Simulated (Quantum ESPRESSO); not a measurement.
# FeSb: fixed-moment calculation

FeSb in the hexagonal space group P6₃/mmc, with a = 4.060 Å and c = 5.130 Å. The total spin moment was held at a series of values (the cell holds 4 atoms), calculated in Quantum ESPRESSO with the LDA functional (a plane-wave cutoff of 544 eV and 8 × 8 × 8 k-points). The second plot shows the slope dE/dM, which is the magnetic field needed to hold each moment (1 meV/μB is 17.3 T). Energies count from the state without a moment.

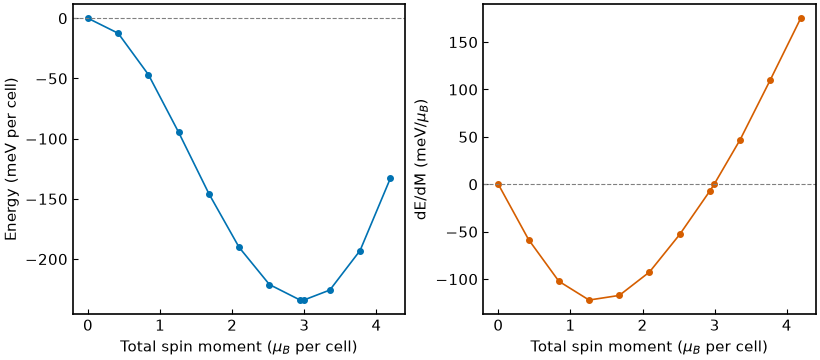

The curve falls from the start: without spin the crystal is unstable towards a moment, as by Stoner's criterion. A run with a free moment settles at 2.99 μB per cell, where the slope vanishes. The lowest point of the curve is 234 meV below the state without spin. Holding 4.19 μB would take about 3000 T. Only uniform moments are compared here, while the real crystal is an antiferromagnet below about 232 K (arXiv:1406.7767).

Measured cost of this study's runs, whether or not they are used above (Quantum ESPRESSO's pw.x, SCF, LDA, spin-polarised, FeSb, 4 atoms, k-mesh 8×8×8, cutoff 544.2 eV): 12 runs, 66 to 98 s each, on 2 MPI ranks of Intel Xeon Platinum 8375C at 2.90GHz (Ice Lake), shared host.

[This study's Quantum ESPRESSO runs used version 7.5.]
